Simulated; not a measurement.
Run report: Pt, geometry relaxation

Pt (Fm-3m, 1 atom in the cell), computed with DFT, r2SCAN, plane waves, PAW, no spin polarisation.

The structure derives from an entry of the Crystallography Open Database.

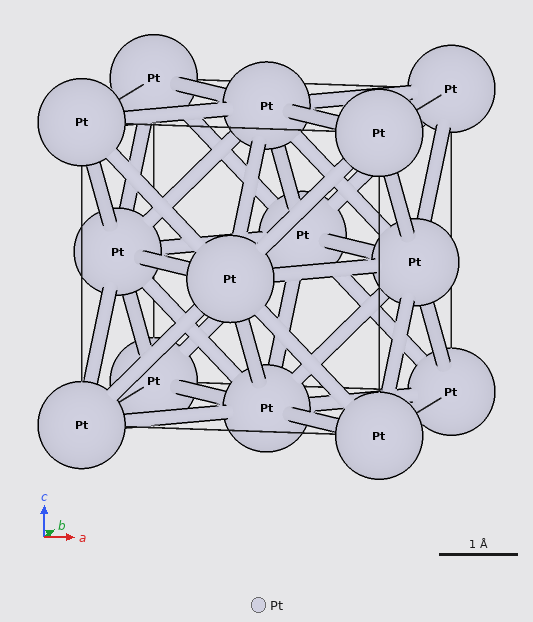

The input geometry (ball-and-stick view of the cell 4 times as large as that of the calculation, set on its symmetry axes, seen slightly off an axis).

**Input file**
```yaml
crystal:
  lattice:
    - [0.0, 1.9827362815, 1.9827362815]
    - [1.9827362815, 0.0, 1.9827362815]
    - [1.9827362815, 1.9827362815, 0.0]
  atoms:
    - { symbol: Pt, position: [0.0, 0.0, 0.0] }
basis:
  ecutwfc: 500
  xc_grid: 1
kpoints:
  mp_grid: { grid: [18, 18, 18] }
hamiltonian:
  xc: r2scan
scf:
  occupations: { method: gaussian, width: 0.1 }
output:
  forces: true
  eigenvalues: true
  stress: true
relax:
  adjacent_minimum: "off"
  f_tol: 0.008
  max_steps: 50
  cell: { stress_tol: 0.08, p_target: -2.0 }
```

Hardware: 1 thread of AMD EPYC (Zen 5), 32 GiB of memory available, shared host.

Run as:
```bash
dft run input.yaml --threads 1 --pin off --max-ram 2560MiB --backend cpu --events-out ev --progress --plain --runs-dir out
```

**The program's output**
```
Engine: dft, x86_64-unknown-linux-gnu
Pseudopotentials: kind: paw
Pseudopotential: Pt, paw, valence charge 18, recommended cutoff 500 eV (meta_gga), Pt.paw
Functional definition: r2SCAN
  parameter k0 = 0.174
  parameter k1 = 0.065
  parameter a1 = 4.9479
  exchange = r2scan_x(k0 = k0, k1 = k1, a1 = a1)
  correlation = r2scan_c
Crystal: 1 atoms, lattice volume = 15.589 Å³
Basis set: ecut = 500 eV, 411 PW (Γ)
Bands: 13, of which v1, the nominal top of the filled ones, is band 9 counted from 1 (8 counted from 0)
Symmetry: 48 space group operations
Space group: Fm-3m (ITA 225), of the structure as read, at distance tolerance 2.5e-5 Å
k-points: 195 of 5832
Non-local potential: Pt, projectors of the file, l = 0: 3, l = 1: 2, l = 2: 2, l = 3: 1
PAW form: soft (Blöchl's): semilocal exchange-correlation on the pseudo side does not see the compensation charge
PAW frozen core: Pt, regenerated for the run's functional (the file was generated under x = pbe(κ = 0.804, μ = 0.2195149727645171), c = pbe(β = 0.06672455060314922))
PAW one-centre angular grid: Pt, 590 points (default); XC on 160 Gauss nodes
Initial density: superposition of atomic densities (neutral atoms: chi_scale 0, normalization atom), corrected by the library's trained network
Initial wavefunctions: pseudopotential atomic-orbital guess
Functional: x = r2scan, c = r2scan; τ floored in thin density (d = 2e-4 eV/Å³)
SCF iter   1: F=—  HF=-12536.779035 eV  |F-HF|=—  |Δ(HF+E_count)|=         —  Δρ=1.38e-2  dr2=2.31e-2  dr2_τ=1.04e-2  ethr=1.77e-3  ⟨swp⟩=4.9  Hψ=13779  notcnv=0
preconditioner: auto → none  [metal: Δε(μ)=0.012 eV  Ē_g=14.512 eV  σ=0.100 eV  W_gap=0.07  n_scr=8 (ndim 8)  ℏωp=29.7 eV  f_vac=0.000  D(μ)=2.11/eV (n_scr^D=26)  sad-step TF]
SCF iter   2: F=—  HF=-12536.782929 eV  |F-HF|=—  |Δ(HF+E_count)|=   3.89e-3  Δρ=6.36e-3  dr2=3.97e-3  dr2_τ=6.86e-4  ethr=1.28e-4  ⟨swp⟩=1.9  Hψ=4452  notcnv=0
SCF iter   3: F=—  HF=-12536.783400 eV  |F-HF|=—  |Δ(HF+E_count)|=   4.70e-4  Δρ=1.31e-3  dr2=1.60e-4  dr2_τ=9.01e-6  ethr=2.21e-5  ⟨swp⟩=2.1  Hψ=3349  notcnv=0
SCF iter   4: F=—  HF=-12536.783458 eV  |F-HF|=—  |Δ(HF+E_count)|=   5.86e-5  Δρ=2.49e-4  dr2=8.03e-6  dr2_τ=8.47e-7  ethr=8.90e-7  ⟨swp⟩=2.0  Hψ=3506  notcnv=0
SCF iter   5: F=—  HF=-12536.783460 eV  |F-HF|=—  |Δ(HF+E_count)|=   1.36e-6  Δρ=4.94e-5  dr2=2.29e-7  dr2_τ=2.13e-8  ethr=4.46e-8  ⟨swp⟩=2.8  Hψ=4368  notcnv=0
SCF iter   6: F=-12536.783460 eV  HF=-12536.783460 eV  |F-HF|=4.47e-9  |Δ(HF+E_count)|=   7.53e-8  Δρ=2.24e-5  dr2=4.43e-8  dr2_τ=3.29e-9  ethr=5.56e-10  ⟨swp⟩=4.9  Hψ=10542  notcnv=0
SCF 1 converged in 6 iterations: F = -12536.783460 eV  dr2 = 4.43e-8
  greatest PAW one-centre occupation: 1.000 electrons in one spin orbital (limit 2), on the Pt atom at site 0 (counted from 0), in its partial waves of l = 0
relax step   1: F+E_penalty+E_count = -12536.78345959 eV  Δ(F+E_penalty+E_count) = +0.000e0 eV  max|allowed force component| = 0.000e0 eV/Å  Δτ_max = 0.0000 Å  P = -4.943 GPa  Ω = 15.589 Å³  (6 SCF iters, dr2 threshold 1.00e-7 eV, accepted)
Crystal: 1 atoms, lattice volume = 15.075 Å³
Basis set: ecut = 500 eV, 387 PW (Γ)
Initial density: handed on by an earlier stage of this run
Initial wavefunctions: those handed on with the density
iter 1 solved again at ethr=1.29e-5 eV; its pass at ethr=3.10e-3 eV (dr2=2.32e-3 eV) is discarded
SCF iter   1: F=—  HF=-12536.748154 eV  |F-HF|=—  |Δ(HF+E_count)|=         —  Δρ=3.72e-3  dr2=1.93e-3  dr2_τ=4.07e-2  ethr=1.29e-5  ⟨swp⟩=1.0  Hψ=17155  notcnv=0
preconditioner: auto → none  [metal: Δε(μ)=0.018 eV  Ē_g=14.883 eV  σ=0.100 eV  W_gap=0.10  n_scr=8 (ndim 8)  ℏωp=30.2 eV  f_vac=0.000  D(μ)=2.02/eV (n_scr^D=26)]
SCF iter   2: F=—  HF=-12536.785894 eV  |F-HF|=—  |Δ(HF+E_count)|=   3.77e-2  Δρ=2.67e-3  dr2=9.02e-4  dr2_τ=2.34e-4  ethr=1.07e-5  ⟨swp⟩=2.1  Hψ=3968  notcnv=0
SCF iter   3: F=—  HF=-12536.785624 eV  |F-HF|=—  |Δ(HF+E_count)|=   2.70e-4  Δρ=1.04e-3  dr2=9.57e-5  dr2_τ=1.51e-5  ethr=5.01e-6  ⟨swp⟩=2.5  Hψ=3664  notcnv=0
SCF iter   4: F=—  HF=-12536.785630 eV  |F-HF|=—  |Δ(HF+E_count)|=   6.13e-6  Δρ=4.50e-4  dr2=3.10e-5  dr2_τ=1.96e-6  ethr=5.32e-7  ⟨swp⟩=2.0  Hψ=4070  notcnv=0
SCF iter   5: F=—  HF=-12536.785623 eV  |F-HF|=—  |Δ(HF+E_count)|=   6.75e-6  Δρ=1.84e-4  dr2=5.25e-6  dr2_τ=1.69e-7  ethr=1.72e-7  ⟨swp⟩=2.0  Hψ=3502  notcnv=0
SCF iter   6: F=—  HF=-12536.785622 eV  |F-HF|=—  |Δ(HF+E_count)|=   1.17e-6  Δρ=6.75e-5  dr2=7.02e-7  dr2_τ=3.02e-8  ethr=2.92e-8  ⟨swp⟩=2.2  Hψ=3614  notcnv=0
SCF iter   7: F=—  HF=-12536.785622 eV  |F-HF|=—  |Δ(HF+E_count)|=   1.61e-7  Δρ=2.77e-5  dr2=1.18e-7  dr2_τ=6.28e-9  ethr=3.90e-9  ⟨swp⟩=2.0  Hψ=3453  notcnv=0
SCF iter   8: F=-12536.785622 eV  HF=-12536.785622 eV  |F-HF|=6.23e-9  |Δ(HF+E_count)|=   3.07e-8  Δρ=7.77e-6  dr2=9.21e-9  dr2_τ=5.08e-10  ethr=5.56e-10  ⟨swp⟩=4.0  Hψ=7834  notcnv=0
SCF 2 converged in 8 iterations: F = -12536.785622 eV  dr2 = 9.21e-9
relax step   2: F+E_penalty+E_count = -12536.78562183 eV  Δ(F+E_penalty+E_count) = -2.162e-3 eV  max|allowed force component| = 0.000e0 eV/Å  Δτ_max = 0.0000 Å  P = +4.070 GPa  Ω = 15.075 Å³  energy of the carried Pulay correction = +2.368e-4 eV  (8 SCF iters, dr2 threshold 1.00e-7 eV, rejected (line search))
Crystal: 1 atoms, lattice volume = 15.417 Å³
iter 1 solved again at ethr=6.35e-6 eV; its pass at ethr=3.10e-3 eV (dr2=1.14e-3 eV) is discarded
SCF iter   1: F=—  HF=-12536.769126 eV  |F-HF|=—  |Δ(HF+E_count)|=         —  Δρ=2.91e-3  dr2=1.26e-3  dr2_τ=1.85e-2  ethr=6.35e-6  ⟨swp⟩=1.3  Hψ=16928  notcnv=0
preconditioner: auto → none  [metal: Δε(μ)=0.009 eV  Ē_g=14.586 eV  σ=0.100 eV  W_gap=0.05  n_scr=8 (ndim 8)  ℏωp=29.9 eV  f_vac=0.000  D(μ)=2.07/eV (n_scr^D=26)]
SCF iter   2: F=—  HF=-12536.787612 eV  |F-HF|=—  |Δ(HF+E_count)|=   1.85e-2  Δρ=2.39e-3  dr2=7.84e-4  dr2_τ=1.86e-4  ethr=6.35e-6  ⟨swp⟩=2.0  Hψ=3935  notcnv=0
SCF iter   3: F=—  HF=-12536.787378 eV  |F-HF|=—  |Δ(HF+E_count)|=   2.34e-4  Δρ=9.44e-4  dr2=9.80e-5  dr2_τ=1.35e-5  ethr=4.36e-6  ⟨swp⟩=2.3  Hψ=3594  notcnv=0
SCF iter   4: F=—  HF=-12536.787367 eV  |F-HF|=—  |Δ(HF+E_count)|=   1.18e-5  Δρ=4.37e-4  dr2=3.04e-5  dr2_τ=2.12e-6  ethr=5.44e-7  ⟨swp⟩=2.0  Hψ=3992  notcnv=0
SCF iter   5: F=—  HF=-12536.787359 eV  |F-HF|=—  |Δ(HF+E_count)|=   7.72e-6  Δρ=2.24e-4  dr2=7.91e-6  dr2_τ=2.80e-7  ethr=1.69e-7  ⟨swp⟩=1.2  Hψ=2743  notcnv=0
SCF iter   6: F=—  HF=-12536.787359 eV  |F-HF|=—  |Δ(HF+E_count)|=   6.48e-7  Δρ=9.22e-5  dr2=1.35e-6  dr2_τ=6.31e-8  ethr=4.40e-8  ⟨swp⟩=2.0  Hψ=3411  notcnv=0
SCF iter   7: F=—  HF=-12536.787358 eV  |F-HF|=—  |Δ(HF+E_count)|=   1.20e-6  Δρ=4.33e-5  dr2=2.93e-7  dr2_τ=1.72e-8  ethr=7.48e-9  ⟨swp⟩=1.4  Hψ=2866  notcnv=0
SCF iter   8: F=—  HF=-12536.787358 eV  |F-HF|=—  |Δ(HF+E_count)|=   8.13e-8  Δρ=1.18e-5  dr2=2.20e-8  dr2_τ=1.31e-9  ethr=1.63e-9  ⟨swp⟩=2.4  Hψ=3565  notcnv=0
SCF iter   9: F=—  HF=-12536.787358 eV  |F-HF|=—  |Δ(HF+E_count)|=   6.21e-9  Δρ=2.64e-6  dr2=1.08e-9  dr2_τ=6.83e-11  ethr=1.22e-10  ⟨swp⟩=2.5  Hψ=3578  notcnv=0
SCF iter  10: F=-12536.787358 eV  HF=-12536.787358 eV  |F-HF|=5.46e-12  |Δ(HF+E_count)|=  3.13e-10  Δρ=6.19e-8  dr2=1.37e-13  dr2_τ=3.59e-13  ethr=1.00e-12  ⟨swp⟩=4.2  Hψ=12200  notcnv=0
SCF 3 converged in 10 iterations: F = -12536.787358 eV  dr2 = 1.37e-13
relax step   3: F+E_penalty+E_count = -12536.78735817 eV  Δ(F+E_penalty+E_count) = -3.899e-3 eV  max|allowed force component| = 0.000e0 eV/Å  Δτ_max = 0.0000 Å  P = -2.148 GPa  Ω = 15.417 Å³  energy of the carried Pulay correction = +7.819e-5 eV  (10 SCF iters, accepted)
Crystal: 1 atoms, lattice volume = 15.408 Å³
iter 1 solved again at ethr=3.74e-9 eV; its pass at ethr=3.10e-3 eV (dr2=6.73e-7 eV) is discarded
SCF iter   1: F=—  HF=-12536.787467 eV  |F-HF|=—  |Δ(HF+E_count)|=         —  Δρ=7.25e-5  dr2=7.81e-7  dr2_τ=1.24e-5  ethr=3.74e-9  ⟨swp⟩=2.0  Hψ=16373  notcnv=0
preconditioner: auto → none  [metal: Δε(μ)=0.011 eV  Ē_g=14.623 eV  σ=0.100 eV  W_gap=0.06  n_scr=8 (ndim 8)  ℏωp=29.9 eV  f_vac=0.000  D(μ)=2.08/eV (n_scr^D=26)]
SCF iter   2: F=—  HF=-12536.787479 eV  |F-HF|=—  |Δ(HF+E_count)|=   1.22e-5  Δρ=5.68e-5  dr2=4.36e-7  dr2_τ=1.08e-7  ethr=3.74e-9  ⟨swp⟩=2.0  Hψ=3945  notcnv=0
SCF iter   3: F=-12536.787479 eV  HF=-12536.787479 eV  |F-HF|=3.04e-8  |Δ(HF+E_count)|=   1.29e-7  Δρ=2.18e-5  dr2=4.97e-8  dr2_τ=7.19e-9  ethr=3.06e-10  ⟨swp⟩=3.0  Hψ=9411  notcnv=0
SCF 4 converged in 3 iterations: F = -12536.787479 eV  dr2 = 4.97e-8
relax step   4: F+E_penalty+E_count = -12536.78747899 eV  Δ(F+E_penalty+E_count) = -1.208e-4 eV  max|allowed force component| = 0.000e0 eV/Å  Δτ_max = 0.0000 Å  P = -1.996 GPa  Ω = 15.408 Å³  energy of the carried Pulay correction = +8.232e-5 eV  (3 SCF iters, dr2 threshold 5.51e-8 eV, accepted)
Initial wavefunctions: pseudopotential atomic-orbital guess (no wavefunctions were taken with the density)
iter 1 solved again at ethr=3.41e-9 eV; its pass at ethr=3.10e-3 eV (dr2=6.13e-7 eV) is discarded
SCF iter   1: F=—  HF=-12536.787399 eV  |F-HF|=—  |Δ(HF+E_count)|=         —  Δρ=3.72e-5  dr2=7.95e-8  dr2_τ=2.11e-7  ethr=3.41e-9  ⟨swp⟩=3.2  Hψ=21583  notcnv=0
preconditioner: auto → none  [metal: Δε(μ)=0.000 eV  Ē_g=14.614 eV  σ=0.100 eV  W_gap=0.00  n_scr=8 (ndim 8)  ℏωp=29.9 eV  f_vac=0.000  D(μ)=2.08/eV (n_scr^D=26)]
SCF iter   2: F=—  HF=-12536.787399 eV  |F-HF|=—  |Δ(HF+E_count)|=   1.21e-8  Δρ=1.54e-5  dr2=8.11e-9  dr2_τ=5.13e-9  ethr=4.42e-10  ⟨swp⟩=2.4  Hψ=3903  notcnv=0
SCF iter   3: F=—  HF=-12536.787399 eV  |F-HF|=—  |Δ(HF+E_count)|=   4.65e-9  Δρ=7.55e-6  dr2=1.33e-9  dr2_τ=1.27e-9  ethr=4.51e-11  ⟨swp⟩=2.7  Hψ=3615  notcnv=0
SCF iter   4: F=—  HF=-12536.787399 eV  |F-HF|=—  |Δ(HF+E_count)|=   2.78e-9  Δρ=2.92e-6  dr2=2.06e-10  dr2_τ=1.66e-10  ethr=7.38e-12  ⟨swp⟩=2.1  Hψ=3621  notcnv=0
SCF iter   5: F=-12536.787399 eV  HF=-12536.787399 eV  |F-HF|=3.64e-11  |Δ(HF+E_count)|=  5.44e-10  Δρ=5.17e-7  dr2=6.53e-12  dr2_τ=5.18e-12  ethr=1.00e-12  ⟨swp⟩=4.0  Hψ=11660  notcnv=0
SCF 5 converged in 5 iterations: F = -12536.787399 eV  dr2 = 6.53e-12
relax step   5: F+E_penalty+E_count = -12536.78739919 eV  Δ(F+E_penalty+E_count) = +7.980e-5 eV  max|allowed force component| = 0.000e0 eV/Å  Δτ_max = 0.0000 Å  P = -2.001 GPa  Ω = 15.408 Å³  stress off target by 8.09e-4 GPa  SCF on the basis re-selected at this cell (its energy is not comparable with the rows above)  (5 SCF iters)
```

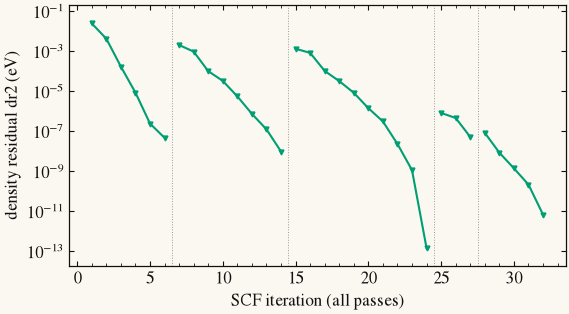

Convergence of the self-consistent field: density residual dr2 against the SCF iteration. The dotted lines part the SCF passes of the relaxation: geometry steps, rejected trials and re-solves on a re-selected basis. The 5 passes take 3 to 10 iterations each, 32 in all.

```
basis re-selected at this cell: Δ(F+E_penalty+E_count) = +7.980e-5 eV, ΔP = -0.005 GPa vs the last step (what re-selecting the basis moved, of the pressure what is left beyond the Pulay correction that the steps carried, after the strain that the cell walked since its last selection, with what the two solves' SCF thresholds leave and, on support functions, any second-order correction that the steps lacked; it is no measure of the basis error at this ecutwfc). This SCF's stress stands 8.09e-4 GPa from its target on what of the cell is left free (relax.cell.stress_tol is 8.00e-2 GPa) and its largest allowed force component is 0.00e0 eV/Å (relax.f_tol is 8.00e-3 eV/Å): within both
SCF converged after 5 iterations
Free energy (F): -12536.787399 eV
Harris-Foulkes:  -12536.787399 eV  (|F-HF|=3.64e-11)
Internal energy: -12536.777016 eV  (E = F + TS)
E sigma→0 (E₀):  -12536.782208 eV
Entropy (-TS):   -0.010383 eV (-10.383 meV/atom)
Fermi energy:    22.475306 eV
--- Per-component energies (eV) ---
  E_band       = -157.055898
  E_kinetic    = 637.607812
  E_local      = -1494.116516  (includes V_loc(G=0)·N_el)
  E_nonlocal   = 202.040447
  E_hartree    = 555.462542
  E_xc         = -250.075093
  E_vxc        = -337.469804  (∫ρ·V_xc dr)
  E_paw        = -9479.848079  (= ΣΔE_a)
  E_vpaw       = -297.604379  (= ΣTr[D̂ρ^β])
  E_aug_tail   = 0.000158  (compensation charges beyond the density's cutoff)
  E_vtau       = 21.561305  (kinetic-family band-sum trace: ∫τ·v_τ [+ j·A + Jᵃ·Aᵃ] dr)
  E_ewald      = -2707.616795
  E_core_change = -0.231494  (= ΣΔE_core)
  E_smearing   = -0.010383  (= −TS)
  E_closure    = 0.000000  (closes the sum)
  Σ components = -12536.787399   (vs F -12536.787399, Δ=0.00e0)
--- Forces (eV/Å), atoms counted from 1 ---
  atom   1  Pt    -0.00000000     0.00000000    -0.00000000
  max |Σ_I F_I| component: 7.89e-31 eV/Å
--- Stress (GPa, compression-positive) ---
       -2.000809      -0.000000      -0.000000
       -0.000000      -2.000809      -0.000000
       -0.000000      -0.000000      -2.000809
  P = ⅓ Tr σ = -2.0008 GPa (-20.008 kbar)
--- Band table (eV; the first three rows and the last of 195) ---
  k-point 0: bands = ["-78.0032", "-31.3909", "-31.3909", "-31.3909", "12.2439", "18.6846", "18.6846", "18.6846", "20.7728", "20.7728", "37.8765", "42.9151", "42.9151"]
  k-point 1: bands = ["-78.0021", "-31.4054", "-31.3930", "-31.3930", "12.3716", "18.6292", "18.7349", "18.7349", "20.7455", "20.7455", "38.0682", "42.2593", "43.1032"]
  k-point 2: bands = ["-77.9992", "-31.4472", "-31.3990", "-31.3990", "12.7427", "18.4876", "18.8661", "18.8661", "20.6884", "20.6884", "38.5872", "40.8490", "43.6496"]
  k-point 194: bands = ["-77.9578", "-31.7276", "-31.6809", "-31.5721", "16.7736", "17.4978", "18.4040", "20.5214", "22.9783", "29.9084", "30.3376", "31.7705", "34.9827"]
--- Relaxed structure (4 steps of the walk, 3 accepted, 1 SCFs on fresh bases) ---
  F+E_penalty+E_count = -12536.78739919 eV   max|allowed force component| = 0.000e0 eV/Å   (the final SCF, on the basis selected at the relaxed cell)
  cell:  # Å, volume = 15.4084 Å³
    - [-5.095372032895593e-35, 1.9750399957804505, 1.9750399957804505]
    - [1.9750399957804505, -7.1335208460538254e-34, 1.9750399957804505]
    - [1.9750399957804505, 1.9750399957804505, 4.8406034312508105e-34]
  atoms:
    - { symbol: Pt, position: [0.0, 0.0, 0.0] }
```

**Trajectory as extended XYZ (Å, eV, eV/Å), 5 frames, from step=1 to step=5**
```
1
Lattice="0.0000 1.9827 1.9827 1.9827 0.0000 1.9827 1.9827 1.9827 0.0000" Properties=species:S:1:pos:R:3:forces:R:3 step=1 energy=-12536.78346 pressure_GPa=-4.94
Pt    0.0000    0.0000    0.0000    0.0000   0.0000   0.0000
1
Lattice="0.0000 1.9607 1.9607 1.9607 0.0000 1.9607 1.9607 1.9607 0.0000" Properties=species:S:1:pos:R:3:forces:R:3 step=2 energy=-12536.78562 pressure_GPa=4.07 accepted=F
Pt    0.0000    0.0000    0.0000    0.0000   0.0000   0.0000
1
Lattice="0.0000 1.9754 1.9754 1.9754 0.0000 1.9754 1.9754 1.9754 0.0000" Properties=species:S:1:pos:R:3:forces:R:3 step=3 energy=-12536.78736 pressure_GPa=-2.15
Pt    0.0000    0.0000    0.0000    0.0000   0.0000   0.0000
1
Lattice="0.0000 1.9750 1.9750 1.9750 0.0000 1.9750 1.9750 1.9750 0.0000" Properties=species:S:1:pos:R:3:forces:R:3 step=4 energy=-12536.78748 pressure_GPa=-2.00
Pt    0.0000    0.0000    0.0000    0.0000   0.0000   0.0000
1
Lattice="0.0000 1.9750 1.9750 1.9750 0.0000 1.9750 1.9750 1.9750 0.0000" Properties=species:S:1:pos:R:3:forces:R:3 step=5 energy=-12536.78740 pressure_GPa=-2.00
Pt    0.0000    0.0000    0.0000    0.0000   0.0000   0.0000
```

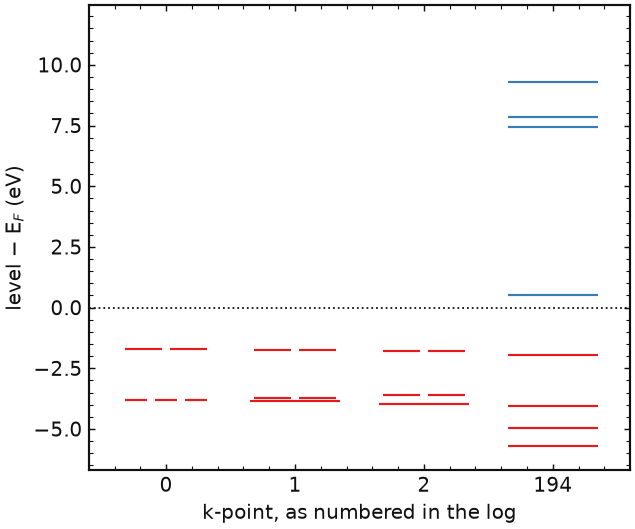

Kohn–Sham levels near the Fermi level (dotted) at the few k-points that the log prints; levels within 0.02 eV of each other stand side by side. The system is metallic on the full mesh.

**Key numbers**

- outcome: converged
- space group (tolerance 0.01 Å): Fm-3m (225)
- electrons treated: 18
- free energy: −12536.7874 eV
- Fermi energy: 22.475 eV
- gap on the k-point mesh: none (metallic)
- pressure: −2.00 GPa
- final volume: 15.41 Å³
- largest force (length of the vector) at the end: under 0.001 eV/Å
- final cell: a = 2.793 Å, b = 2.793 Å, c = 2.793 Å, α = 60.00°, β = 60.00°, γ = 60.00°
- wall time: 9.7 s
- peak memory: 0.4 GiB

**Remarks**

Settings chosen away from the usual ones: basis.xc_grid set to 1. Spin–orbit coupling is left out, which matters for Pt.
